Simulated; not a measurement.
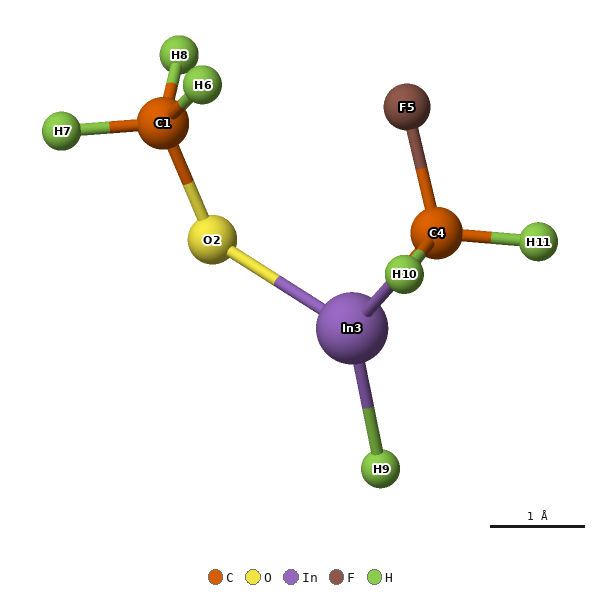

**Figure 1.** The starting structure (ball-and-stick view, seen at a tilt; atoms are numbered from 1 in the order of the input). Sticks mark near contacts. Bond lengths as drawn: C–F 1.39 Å, C–H 1.09 to 1.10 Å, C–In 2.18 Å, C–O 1.40 Å, H–In 1.71 Å and In–O 1.98 Å.

# Molecular dynamics of C₂H₆FInO (part 1 of 3)

The run: molecular dynamics of C₂H₆FInO. Method and program: RKS revPBE-d4/def2-SVP.

The geometry comes from this level: PBE0-D4/def2-TZVP. Figures and captions count atoms from 1; the log counts them from 0 in places.

### Input
```yaml
crystal:
  periodic: [false, false, false]
  atoms:
    - {symbol: C, position_ang: [-0.418333, 1.240080, 1.484582]}
    - {symbol: O, position_ang: [-0.141673, -0.126456, 1.626706]}
    - {symbol: In, position_ang: [0.291000, -1.403392, 0.174410]}
    - {symbol: C, position_ang: [0.324824, -0.579628, -1.843310]}
    - {symbol: F, position_ang: [-0.337338, 0.637933, -1.908163]}
    - {symbol: H, position_ang: [-0.280207, 1.617847, 0.464123]}
    - {symbol: H, position_ang: [0.234322, 1.822158, 2.147823]}
    - {symbol: H, position_ang: [-1.455118, 1.451533, 1.777030]}
    - {symbol: H, position_ang: [0.581644, -2.967541, 0.798611]}
    - {symbol: H, position_ang: [1.356425, -0.426526, -2.175156]}
    - {symbol: H, position_ang: [-0.155548, -1.265997, -2.546657]}
basis:
  gaussian: {orbitals: def2-SVP}
hamiltonian: {xc: {name: revPBE}, dispersion: d4}
md: {timestep: 0.5 fs, n_steps: 50, ensemble: nve, temperature: 500, initial_velocities: maxwell_boltzmann, seed: 596}
```

Run as:
```bash
dft run in.yaml --threads 4 --pin off --events-out ev --progress --plain --max-ram 10444MiB
```

### The program's output
```
Functional definition: revPBE
  name "revPBE"
  cite "Zhang & Yang, Phys. Rev. Lett. 80, 890 (1998) doi:10.1103/PhysRevLett.80.890"
  cite "Perdew, Burke & Ernzerhof, Phys. Rev. Lett. 77, 3865 (1996) doi:10.1103/PhysRevLett.77.3865"
  parameter kappa = 1.245
  parameter beta = 0.06672455060314922
  exchange = pbe_x(kappa = kappa, mu = beta*pi^2/3)
  correlation = pbe_c(beta = beta)
1271 factors; their error is unknown
mean field evaluation 1: about -12090.9522 eV, gradient 6.9e1 eV
mean field evaluation 2: about -11999.8026 eV, gradient 1.8e2 eV
mean field evaluation 4: about -12101.7907 eV, gradient 1.2e1 eV
mean field evaluation 8: about -12102.2139 eV, gradient 2.5e-1 eV
mean field evaluation 16: about -12102.1657 eV, gradient 8.4e-4 eV
mean field -12102.16568554 eV, -444.7463858009 hartree, gradient 6.7e-5 eV, S^2 0.000000; 0 other end points of the search recorded, 0 dependent functions left out
the calculation of the forces begins
reference -12102.16574357 eV, -444.7463879338 hartree; 28, 28 occupied and 84, 84 virtual orbitals, 1271 factors
md step     0: t =     0.00 fs  T =   500.0 K  F+E_penalty+E_count = -12102.72608422 eV  E_kin = 0.581670 eV  conserved = -12102.14441423 eV  (28 SCF iters)
these checks for a lower state are left out or cut short: starts, cluster_reference, orbital_swaps, neighbouring_geometries, increment
1271 factors; their error is unknown
mean field -12102.15738335 eV, -444.7460807013 hartree, gradient 2.1e-5 eV, S^2 0.000000; 0 other end points of the search recorded, 0 dependent functions left out
the calculation of the forces begins
reference -12102.15744133 eV, -444.7460828318 hartree; 28, 28 occupied and 84, 84 virtual orbitals, 1271 factors
md step     1: t =     0.50 fs  T =   493.0 K  F+E_penalty+E_count = -12102.71763789 eV  E_kin = 0.573575 eV  conserved = -12102.14406290 eV  (31 SCF iters, 3 dispersion substeps)
[... from here on the SCF iterations and repeated set-up lines of each step are left out, up to the last step ...]
md step     2: t =     1.00 fs  T =   460.5 K  F+E_penalty+E_count = -12102.67879387 eV  E_kin = 0.535681 eV  conserved = -12102.14311259 eV  (31 SCF iters, 3 dispersion substeps)
md step     3: t =     1.50 fs  T =   414.2 K  F+E_penalty+E_count = -12102.62381319 eV  E_kin = 0.481809 eV  conserved = -12102.14200392 eV  (32 SCF iters, 3 dispersion substeps)
md step     4: t =     2.00 fs  T =   368.2 K  F+E_penalty+E_count = -12102.56952982 eV  E_kin = 0.428342 eV  conserved = -12102.14118830 eV  (32 SCF iters, 3 dispersion substeps)
md step     5: t =     2.50 fs  T =   333.2 K  F+E_penalty+E_count = -12102.52848153 eV  E_kin = 0.387574 eV  conserved = -12102.14090794 eV  (32 SCF iters, 3 dispersion substeps)
md step     6: t =     3.00 fs  T =   312.9 K  F+E_penalty+E_count = -12102.50514936 eV  E_kin = 0.364052 eV  conserved = -12102.14109724 eV  (31 SCF iters, 3 dispersion substeps)
md step     7: t =     3.50 fs  T =   305.4 K  F+E_penalty+E_count = -12102.49677286 eV  E_kin = 0.355285 eV  conserved = -12102.14148748 eV  (31 SCF iters, 3 dispersion substeps)
md step     8: t =     4.00 fs  T =   305.5 K  F+E_penalty+E_count = -12102.49725329 eV  E_kin = 0.355431 eV  conserved = -12102.14182241 eV  (32 SCF iters, 3 dispersion substeps)
md step     9: t =     4.50 fs  T =   308.6 K  F+E_penalty+E_count = -12102.50103166 eV  E_kin = 0.359030 eV  conserved = -12102.14200172 eV  (32 SCF iters, 3 dispersion substeps)
md step    10: t =     5.00 fs  T =   311.8 K  F+E_penalty+E_count = -12102.50477675 eV  E_kin = 0.362700 eV  conserved = -12102.14207644 eV  (32 SCF iters, 3 dispersion substeps)
md step    11: t =     5.50 fs  T =   313.5 K  F+E_penalty+E_count = -12102.50683881 eV  E_kin = 0.364687 eV  conserved = -12102.14215217 eV  (32 SCF iters, 3 dispersion substeps)
md step    12: t =     6.00 fs  T =   312.5 K  F+E_penalty+E_count = -12102.50582192 eV  E_kin = 0.363532 eV  conserved = -12102.14228994 eV  (32 SCF iters, 3 dispersion substeps)
md step    13: t =     6.50 fs  T =   307.1 K  F+E_penalty+E_count = -12102.49976685 eV  E_kin = 0.357319 eV  conserved = -12102.14244773 eV  (32 SCF iters, 3 dispersion substeps)
md step    14: t =     7.00 fs  T =   296.0 K  F+E_penalty+E_count = -12102.48683450 eV  E_kin = 0.344355 eV  conserved = -12102.14247994 eV  (32 SCF iters, 3 dispersion substeps)
md step    15: t =     7.50 fs  T =   279.6 K  F+E_penalty+E_count = -12102.46744956 eV  E_kin = 0.325236 eV  conserved = -12102.14221394 eV  (32 SCF iters, 3 dispersion substeps)
md step    16: t =     8.00 fs  T =   262.2 K  F+E_penalty+E_count = -12102.44668159 eV  E_kin = 0.305077 eV  conserved = -12102.14160440 eV  (32 SCF iters, 3 dispersion substeps)
md step    17: t =     8.50 fs  T =   252.5 K  F+E_penalty+E_count = -12102.43457510 eV  E_kin = 0.293695 eV  conserved = -12102.14088045 eV  (30 SCF iters, 3 dispersion substeps)
md step    18: t =     9.00 fs  T =   259.5 K  F+E_penalty+E_count = -12102.44243950 eV  E_kin = 0.301934 eV  conserved = -12102.14050571 eV  (31 SCF iters, 3 dispersion substeps)
md step    19: t =     9.50 fs  T =   288.0 K  F+E_penalty+E_count = -12102.47593835 eV  E_kin = 0.335077 eV  conserved = -12102.14086098 eV  (31 SCF iters, 3 dispersion substeps)
md step    20: t =    10.00 fs  T =   333.3 K  F+E_penalty+E_count = -12102.52963285 eV  E_kin = 0.387743 eV  conserved = -12102.14188977 eV  (31 SCF iters, 3 dispersion substeps)
md step    21: t =    10.50 fs  T =   382.4 K  F+E_penalty+E_count = -12102.58793361 eV  E_kin = 0.444840 eV  conserved = -12102.14309406 eV  (32 SCF iters, 3 dispersion substeps)
md step    22: t =    11.00 fs  T =   420.0 K  F+E_penalty+E_count = -12102.63247192 eV  E_kin = 0.488574 eV  conserved = -12102.14389788 eV  (32 SCF iters, 3 dispersion substeps)
md step    23: t =    11.50 fs  T =   435.6 K  F+E_penalty+E_count = -12102.65074841 eV  E_kin = 0.506749 eV  conserved = -12102.14399945 eV  (31 SCF iters, 3 dispersion substeps)
md step    24: t =    12.00 fs  T =   427.6 K  F+E_penalty+E_count = -12102.64087049 eV  E_kin = 0.497417 eV  conserved = -12102.14345391 eV  (32 SCF iters, 3 dispersion substeps)
md step    25: t =    12.50 fs  T =   402.6 K  F+E_penalty+E_count = -12102.61089456 eV  E_kin = 0.468332 eV  conserved = -12102.14256268 eV  (31 SCF iters, 3 dispersion substeps)
md step    26: t =    13.00 fs  T =   371.8 K  F+E_penalty+E_count = -12102.57428934 eV  E_kin = 0.432575 eV  conserved = -12102.14171467 eV  (32 SCF iters, 3 dispersion substeps)
md step    27: t =    13.50 fs  T =   346.2 K  F+E_penalty+E_count = -12102.54394906 eV  E_kin = 0.402716 eV  conserved = -12102.14123290 eV  (32 SCF iters, 3 dispersion substeps)
md step    28: t =    14.00 fs  T =   331.8 K  F+E_penalty+E_count = -12102.52722492 eV  E_kin = 0.385995 eV  conserved = -12102.14123027 eV  (31 SCF iters, 3 dispersion substeps)
md step    29: t =    14.50 fs  T =   328.9 K  F+E_penalty+E_count = -12102.52415299 eV  E_kin = 0.382589 eV  conserved = -12102.14156416 eV  (32 SCF iters, 3 dispersion substeps)
md step    30: t =    15.00 fs  T =   333.1 K  F+E_penalty+E_count = -12102.52950181 eV  E_kin = 0.387542 eV  conserved = -12102.14195995 eV  (32 SCF iters, 3 dispersion substeps)
md step    31: t =    15.50 fs  T =   339.2 K  F+E_penalty+E_count = -12102.53683798 eV  E_kin = 0.394630 eV  conserved = -12102.14220825 eV  (32 SCF iters, 3 dispersion substeps)
md step    32: t =    16.00 fs  T =   343.4 K  F+E_penalty+E_count = -12102.54174859 eV  E_kin = 0.399479 eV  conserved = -12102.14226941 eV  (32 SCF iters, 3 dispersion substeps)
md step    33: t =    16.50 fs  T =   344.2 K  F+E_penalty+E_count = -12102.54263135 eV  E_kin = 0.400397 eV  conserved = -12102.14223481 eV  (31 SCF iters, 3 dispersion substeps)
md step    34: t =    17.00 fs  T =   341.5 K  F+E_penalty+E_count = -12102.53950521 eV  E_kin = 0.397282 eV  conserved = -12102.14222290 eV  (32 SCF iters, 3 dispersion substeps)
md step    35: t =    17.50 fs  T =   335.3 K  F+E_penalty+E_count = -12102.53233844 eV  E_kin = 0.390048 eV  conserved = -12102.14229088 eV  (31 SCF iters, 3 dispersion substeps)
md step    36: t =    18.00 fs  T =   324.8 K  F+E_penalty+E_count = -12102.52023203 eV  E_kin = 0.377836 eV  conserved = -12102.14239573 eV  (31 SCF iters, 3 dispersion substeps)
md step    37: t =    18.50 fs  T =   309.2 K  F+E_penalty+E_count = -12102.50207255 eV  E_kin = 0.359665 eV  conserved = -12102.14240792 eV  (29 SCF iters, 3 dispersion substeps)
md step    38: t =    19.00 fs  T =   289.0 K  F+E_penalty+E_count = -12102.47842332 eV  E_kin = 0.336240 eV  conserved = -12102.14218337 eV  (33 SCF iters, 3 dispersion substeps)
md step    39: t =    19.50 fs  T =   268.0 K  F+E_penalty+E_count = -12102.45351783 eV  E_kin = 0.311830 eV  conserved = -12102.14168815 eV  (32 SCF iters, 3 dispersion substeps)
md step    40: t =    20.00 fs  T =   253.1 K  F+E_penalty+E_count = -12102.43551124 eV  E_kin = 0.294405 eV  conserved = -12102.14110672 eV  (31 SCF iters, 3 dispersion substeps)
md step    41: t =    20.50 fs  T =   251.6 K  F+E_penalty+E_count = -12102.43351402 eV  E_kin = 0.292708 eV  conserved = -12102.14080581 eV  (32 SCF iters, 3 dispersion substeps)
md step    42: t =    21.00 fs  T =   267.4 K  F+E_penalty+E_count = -12102.45211448 eV  E_kin = 0.311023 eV  conserved = -12102.14109158 eV  (32 SCF iters, 3 dispersion substeps)
md step    43: t =    21.50 fs  T =   296.6 K  F+E_penalty+E_count = -12102.48696710 eV  E_kin = 0.345036 eV  conserved = -12102.14193116 eV  (32 SCF iters, 3 dispersion substeps)
md step    44: t =    22.00 fs  T =   328.8 K  F+E_penalty+E_count = -12102.52538169 eV  E_kin = 0.382457 eV  conserved = -12102.14292469 eV  (31 SCF iters, 3 dispersion substeps)
md step    45: t =    22.50 fs  T =   351.3 K  F+E_penalty+E_count = -12102.55227648 eV  E_kin = 0.408705 eV  conserved = -12102.14357195 eV  (32 SCF iters, 3 dispersion substeps)
md step    46: t =    23.00 fs  T =   356.0 K  F+E_penalty+E_count = -12102.55767454 eV  E_kin = 0.414094 eV  conserved = -12102.14358015 eV  (32 SCF iters, 3 dispersion substeps)
md step    47: t =    23.50 fs  T =   342.3 K  F+E_penalty+E_count = -12102.54120792 eV  E_kin = 0.398218 eV  conserved = -12102.14299026 eV  (32 SCF iters, 3 dispersion substeps)
md step    48: t =    24.00 fs  T =   317.6 K  F+E_penalty+E_count = -12102.51159819 eV  E_kin = 0.369479 eV  conserved = -12102.14211928 eV  (33 SCF iters, 3 dispersion substeps)
md step    49: t =    24.50 fs  T =   292.7 K  F+E_penalty+E_count = -12102.48190401 eV  E_kin = 0.340515 eV  conserved = -12102.14138926 eV  (33 SCF iters, 3 dispersion substeps)
these checks for a lower state are left out or cut short: starts, cluster_reference, orbital_swaps, neighbouring_geometries, increment
1271 factors; their error is unknown
mean field -12101.90885548 eV, -444.7369474706 hartree, gradient 1.3e-5 eV, S^2 0.000000; 0 other end points of the search recorded, 0 dependent functions left out
the calculation of the forces begins
reference -12101.90891230 eV, -444.7369495586 hartree; 28, 28 occupied and 84, 84 virtual orbitals, 1271 factors
1271 factors; their error is unknown
mean field evaluation 416: about -12101.6027 eV, gradient 9.7e0 eV
mean field -12101.90885548 eV, -444.7369474706 hartree, gradient 1.4e-5 eV, S^2 0.000000; 1 other end points of the search recorded, 0 dependent functions left out
the calculation of the forces begins
reference -12101.90891230 eV, -444.7369495586 hartree; 28, 28 occupied and 84, 84 virtual orbitals, 1271 factors
md step    50: t =    25.00 fs  T =   276.8 K  F+E_penalty+E_count = -12102.46313083 eV  E_kin = 0.322023 eV  conserved = -12102.14110794 eV  (30 SCF iters, 3 dispersion substeps)
```

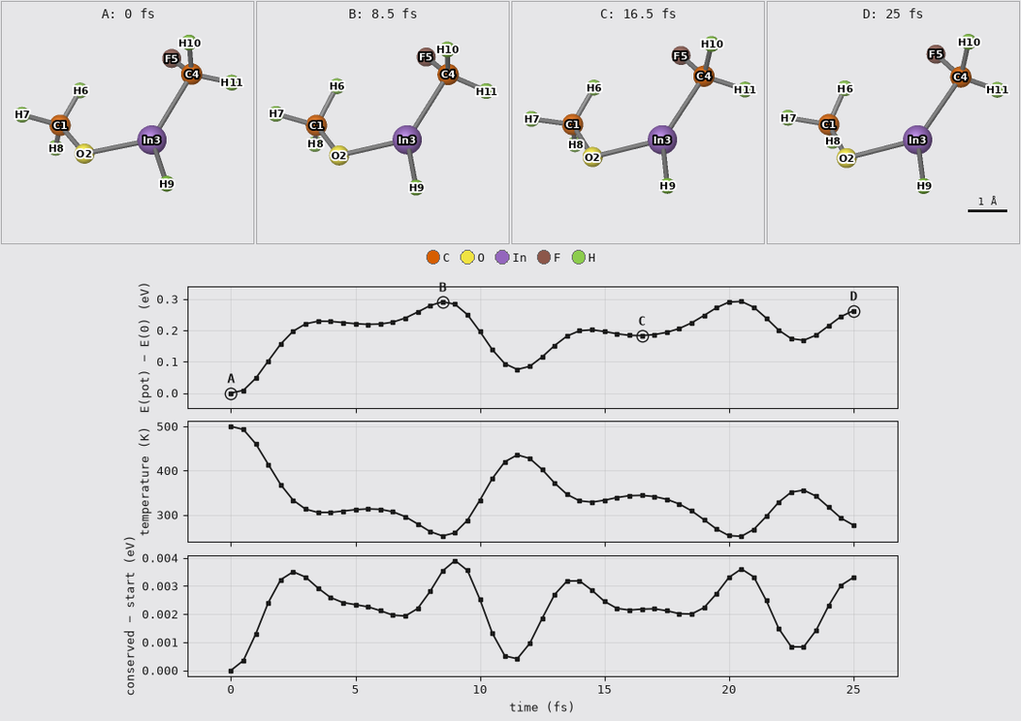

**Figure 2.** Frames of the molecular dynamics (ball-and-stick, seen at a tilt) above the curves, on which the letters mark them. The trajectory kept here has 51 frames over 25 fs. The temperature starts at 500 K, ranges from 252 to 500 K and averages 321 K over the second half. The potential energy ends 0.263 eV above its first value. The conserved quantity stays within 0.0039 eV. After an unweighted best fit of the last frame on the first, the root-mean-square displacement is 0.24 Å.

```
Total energy: -12102.46318765 eV, -444.7573188020 hartree
Atom 0 at    -0.441016     1.210982     1.407042 Å, force    -1.785715    -0.239490     2.216022 eV/Å
Atom 1 at    -0.187863    -0.138600     1.768604 Å, force     0.177000    -0.159224    -1.068337 eV/Å
Atom 2 at     0.309755    -1.410348     0.177967 Å, force    -0.110492    -0.086258     0.819963 eV/Å
Atom 3 at     0.155208    -0.603748    -1.891631 Å, force     2.047660     1.127722    -1.088889 eV/Å
Atom 4 at    -0.258584     0.722410    -1.949667 Å, force    -0.516474     0.406145     0.509558 eV/Å
Atom 5 at    -0.049550     1.537358     0.491868 Å, force     0.840244     0.465475    -2.308666 eV/Å
Atom 6 at     0.006308     1.890998     2.152408 Å, force     0.116831     0.187142     0.469316 eV/Å
Atom 7 at    -1.561773     1.469563     1.398461 Å, force     0.772501    -0.308712    -0.001651 eV/Å
Atom 8 at     0.671260    -2.912444     1.034196 Å, force    -0.009241     0.166196    -0.308477 eV/Å
Atom 9 at     1.164820    -0.548033    -2.491369 Å, force    -1.065856    -0.837774     1.049428 eV/Å
Atom 10 at    -0.545668    -1.178920    -2.495163 Å, force    -0.466458    -0.721222    -0.288267 eV/Å
Dipole moment:     0.158437    -0.279597    -0.548165 e Å
```

### Trajectory as extended XYZ (Å, eV, eV/Å), 41 of the 51 frames kept, from step=0 to step=50
```
11
Properties=species:S:1:pos:R:3:forces:R:3 step=0 time_fs=0.0 energy=-12102.72608 temperature=500.0
C    -0.4183    1.2401    1.4846    0.0738  -0.2222  -0.0634
O    -0.1417   -0.1265    1.6267   -0.0975   0.0627   0.7599
In    0.2910   -1.4034    0.1744    0.1830  -0.5999  -0.4549
C     0.3248   -0.5796   -1.8433   -0.1799   0.3373   0.0632
F    -0.3373    0.6379   -1.9082   -0.2625   0.4497   0.0490
H    -0.2802    1.6178    0.4641    0.0494   0.2400  -0.5254
H     0.2343    1.8222    2.1478    0.3249   0.3815   0.3697
H    -1.4551    1.4515    1.7770   -0.5702   0.1887   0.1713
H     0.5816   -2.9675    0.7986    0.0500  -0.3011   0.1709
H     1.3564   -0.4265   -2.1752    0.6508  -0.0268  -0.1632
H    -0.1555   -1.2660   -2.5467   -0.2218  -0.5100  -0.3772
11
Properties=species:S:1:pos:R:3:forces:R:3 step=1 time_fs=0.5 energy=-12102.71764 temperature=493.0
C    -0.4171    1.2382    1.4821   -0.4457  -0.3119   0.5290
O    -0.1424   -0.1285    1.6282   -0.0873   0.1485   0.7842
In    0.2913   -1.4032    0.1744    0.1848  -0.6536  -0.4234
C     0.3215   -0.5810   -1.8446    0.4792   0.6081   0.1214
F    -0.3367    0.6401   -1.9089   -0.1676   0.4067   0.0509
H    -0.2757    1.6139    0.4802    0.1187   0.3979  -1.1305
H     0.2260    1.8323    2.1411    0.3733   0.3467   0.4674
H    -1.4678    1.4565    1.7698   -0.1839   0.0873   0.0741
H     0.5826   -2.9674    0.8104    0.0440  -0.2552   0.1443
H     1.3803   -0.4359   -2.1692   -0.0818  -0.1174  -0.0424
H    -0.1756   -1.2620   -2.5303   -0.2339  -0.6572  -0.5749
```

The run behind this (11 atoms in its input) needed 42 s on 4 threads of Intel Xeon Platinum 8581C. The host was shared, and the program was a development build.
